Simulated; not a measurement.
# Trilayer T-CdBr2 in a field along the normal: induced dipole (PBEsol)

A gate puts a field across trilayer T-CdBr2. How large is the induced dipole, and what happens to the gap?

All values are computed: unnamed code, PBEsol, plane waves, no spin–orbit coupling; sawtooth field with a dipole correction, atoms held at their zero-field places, cell area 13.51 Å². The field is the one in the vacuum. Energy changes count from the zero-field run.

| field (V/Å) | dipole (e·Å) | energy change (meV) | gap on the path (eV) |
| --- | --- | --- | --- |
| 0.05 | 0.051 | -1.3 | 2.90 |
| 0.1 | 0.102 | -5.1 | 2.81 |
| 0.2 | ? | ? | ? |
| 0.3 | 0.307 | -46.0 | 2.34 |
| 0.4 | 0.410 | -81.9 | 2.06 |

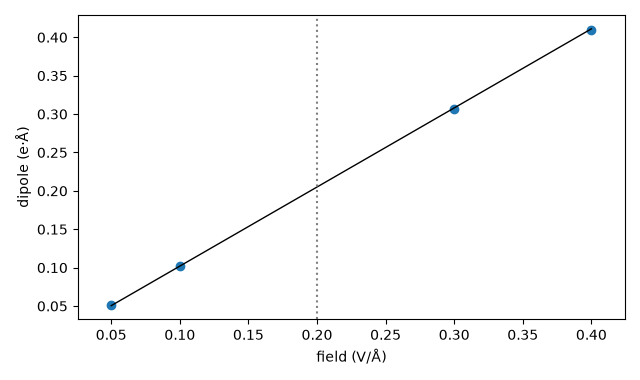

The shown rows (points), the fit (line) and the place of the withheld row (dotted).

**Fit.** A least-squares line through the shown values, as rounded, is dipole = -0.001 + 1.03 × field (V/Å); it misses them by 0.001 e·Å at most. The fit misses the rows by 0.001 e·Å on average, and their plain mean by 0.141 e·Å, so the fit does better. The slope is the electronic polarisability of the cell, α = 1.03 e·Å²/V. It also sets the energy, −αF²/2 for a sheet without a dipole of its own: -82.4 meV at 0.4 V/Å. From the weakest to the strongest field the gap on the path changes by -0.84 eV, since the field shifts the levels of one sheet against the other.

**The withheld row.** The prediction is -0.001 + 1.03 × (0.2) = 0.205 e·Å. The run gave dipole 0.205 e·Å, energy change -20.5 meV, gap on the path 2.59 eV. The miss in dipole is +0.000 e·Å, within the scatter of the fitted rows. The mean of the shown rows would have missed by -0.012 e·Å.

Ions don't move, so the lattice part of the screening is missing; semilocal functionals overestimate polarisabilities somewhat.

Measured cost of this study's runs, whether or not they are used above (CdBr2, 9 atoms, cutoff 420 eV), all on 4 threads of Arm Neoverse V1, shared host:

| run | level | k-mesh | runs | wall time |
| --- | --- | --- | --- | --- |
| relaxation of atoms | PBEsol+D3(BJ) | 6×6×1 | 1 | 11 s |
| SCF, states at listed k-points and DOS | PBEsol | 12×12×1 | 1 | 27 s |
| SCF and bands | PBEsol | 12×12×1 | 5 | 57 to 59 s each |
